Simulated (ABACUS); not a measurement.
System: Sn, space group Fd-3m (No. 227).

The given structure:
```cif
data_structure
_symmetry_space_group_name_H-M 'P 1'
_symmetry_Int_Tables_number 1
_cell_length_a 4.5726
_cell_length_b 4.5726
_cell_length_c 4.5726
_cell_angle_alpha 60.000
_cell_angle_beta 60.000
_cell_angle_gamma 60.000
_cell_volume 67.61
loop_
_atom_site_label
_atom_site_type_symbol
_atom_site_fract_x
_atom_site_fract_y
_atom_site_fract_z
_atom_site_occupancy
Sn1 Sn 0.75000 0.75000 0.75000 1
Sn2 Sn 0.50000 0.50000 0.50000 1
```

Method: DFT in plane waves or numerical atomic orbitals with pseudopotentials, no spin polarisation; energies at scaled volumes of the given cell, shape and fractions fixed, counted from the fit's minimum, third-order Birch-Murnaghan fit (ABACUS 3.10.1). Level: r2SCAN.

- k mesh: 5×5×5
- occupations: Fermi–Dirac
- smearing width: 0.05 eV
- potentials: SG15 ONCV 1.2 PBE
- wave cutoff: 1361 eV
- density cutoff: 5442 eV
- program settings: basis DZP

What does the calculation give for the energy against volume? The volume takes the values 31.77, 33.13, 34.48, 35.83 Å³/atom.

A third-order Birch–Murnaghan fit gives V0 = 35.11 Å³/atom, B0 = 43.8 GPa and B′ = 4.0. The energy is 51.00 meV/atom at volume 31.77 Å³/atom and 1.98 meV/atom at 35.83 Å³/atom; the lowest computed point is at volume 34.48 Å³/atom (1.57 meV/atom), and no other minimum shows among the points.

```tsv
volume (Å³/atom)	energy (meV/atom)
31.77	51.00
33.13	16.79
34.48	1.57
35.83	1.98
```

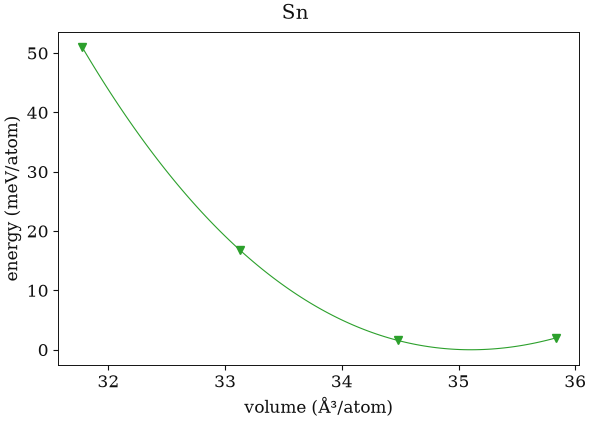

Limits of the calculation: coarse k mesh; home made orbitals.

Run times: 4 of the runs behind this (r2SCAN equation of state; inputs of 2 atoms) took 12 to 16 s of wall time each, on 4 MPI ranks of Intel Xeon 6975P-C (Granite Rapids). The hosts were shared, so the times are rough.
